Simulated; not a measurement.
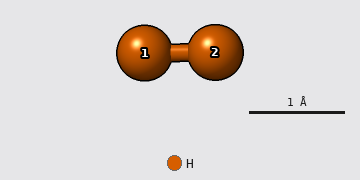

The input geometry (ball-and-stick view, seen at a tilt; atoms are numbered from 1 in the order of the input). Bond lengths as drawn: H–H 0.75 Å.

**H₂: geometry relaxation**

System: H₂.
Method: RKS PBE0-D4/def2-TZVP.

Figures and captions count atoms from 1; the log counts them from 0 in places.

### Input file
```yaml
crystal:
  periodic: [false, false, false]
  atoms:
    - {symbol: H, position_ang: [0.091622, -2.290799, 1.861423]}
    - {symbol: H, position_ang: [0.050178, -1.583657, 2.100131]}
basis:
  gaussian: {orbitals: def2-TZVP}
hamiltonian: {xc: pbe0, dispersion: d4}
relax: {f_tol: 0.005, max_steps: 200}
```

Hardware: 8 threads of Arm Neoverse V2, 23 GiB of memory available, shared host.

Command:
```bash
dft run in.yaml --threads 8 --pin off --events-out ev --progress --plain --max-ram 19148MiB
```

### Output
```
Functional definition: PBE0
  name "PBE0"
  cite "Adamo & Barone, J. Chem. Phys. 110, 6158 (1999) doi:10.1063/1.478522"
  cite "Perdew, Burke & Ernzerhof, Phys. Rev. Lett. 77, 3865 (1996) doi:10.1103/PhysRevLett.77.3865"
  parent pbe
  parameter a = 0.25
  parameter kappa = 0.804
  parameter beta = 0.06672455060314922
  exchange = (1 - a)*pbe_x(kappa = kappa, mu = beta*pi^2/3) + a*exact_x
  correlation = pbe_c(beta = beta)
88 factors; their error is unknown
mean field evaluation 1: about -31.7046 eV, gradient 5.0e0 eV
mean field evaluation 2: about -31.7888 eV, gradient 7.3e-1 eV
mean field evaluation 4: about -31.7886 eV, gradient 6.0e-2 eV
mean field evaluation 8: about -31.7886 eV, gradient 1.7e-5 eV
mean field -31.78861809 eV, -1.1682101676 hartree, gradient 1.7e-5 eV, S^2 0.000000; 0 other end points of the search recorded, 0 dependent functions left out
the calculation of the forces begins
reference -31.78863396 eV, -1.1682107508 hartree; 1, 1 occupied and 11, 11 virtual orbitals, 88 factors
relax step   1: F+E_penalty+E_count = -31.79022509 eV  Δ(F+E_penalty+E_count) = +0.000e0 eV  max|allowed force component| = 4.689e-2 eV/Å  Δτ_max = 0.0000 Å  (15 SCF iters, accepted)
these checks for a lower state are left out or cut short: starts, cluster_reference, orbital_swaps, neighbouring_geometries, increment
88 factors; their error is unknown
mean field evaluation 16: about -31.7887 eV, gradient 5.9e-6 eV
mean field -31.78865273 eV, -1.1682114407 hartree, gradient 5.9e-6 eV, S^2 0.000000; 0 other end points of the search recorded, 0 dependent functions left out
the calculation of the forces begins
reference -31.78866859 eV, -1.1682120236 hartree; 1, 1 occupied and 11, 11 virtual orbitals, 88 factors
relax step   2: F+E_penalty+E_count = -31.79025928 eV  Δ(F+E_penalty+E_count) = -3.419e-5 eV  max|allowed force component| = 1.112e-3 eV/Å  Δτ_max = 0.0007 Å  (14 SCF iters, accepted)
88 factors; their error is unknown
mean field -31.78865273 eV, -1.1682114407 hartree, gradient 5.9e-6 eV, S^2 0.000000; 1 other end points of the search recorded, 0 dependent functions left out
the calculation of the forces begins
reference -31.78866859 eV, -1.1682120236 hartree; 1, 1 occupied and 11, 11 virtual orbitals, 88 factors
Total energy: -31.79027514 eV, -1.1682710632 hartree
Atom 0 at     0.091585    -2.290162     1.861638 Å, force    -0.000065     0.001112     0.000375 eV/Å
Atom 1 at     0.050215    -1.584294     2.099916 Å, force     0.000065    -0.001112    -0.000375 eV/Å
Dipole moment:    -0.000000     0.000000     0.000000 e Å
```

### Trajectory as extended XYZ (Å, eV, eV/Å), 2 frames, from step=1 to step=2
```
2
Properties=species:S:1:pos:R:3:forces:R:3 step=1 energy=-31.79022
H     0.0916   -2.2908    1.8614   -0.0027   0.0469   0.0158
H     0.0502   -1.5837    2.1001    0.0027  -0.0469  -0.0158
2
Properties=species:S:1:pos:R:3:forces:R:3 step=2 energy=-31.79026
H     0.0916   -2.2902    1.8616   -0.0001   0.0011   0.0004
H     0.0502   -1.5843    2.0999    0.0001  -0.0011  -0.0004
```

### Summary

| quantity | value |
| --- | --- |
| outcome | converged |
| total energy | −31.7903 eV |
| mean-field energy | −31.7887 eV |
| dispersion energy | −0.0016 eV |
| SCF solution under orbital rotations | stable |
| largest force (length of the vector) at the end | 0.001 eV/Å |
| dipole moment | 0.00 D |
| peak memory | 0.6 GiB |

Timing: the PBE0-D4/def2-TZVP relaxation behind this (2 atoms in its input) took 0.15 s on 8 threads of Arm Neoverse V2. The machine was shared with other jobs. The program was a development build.
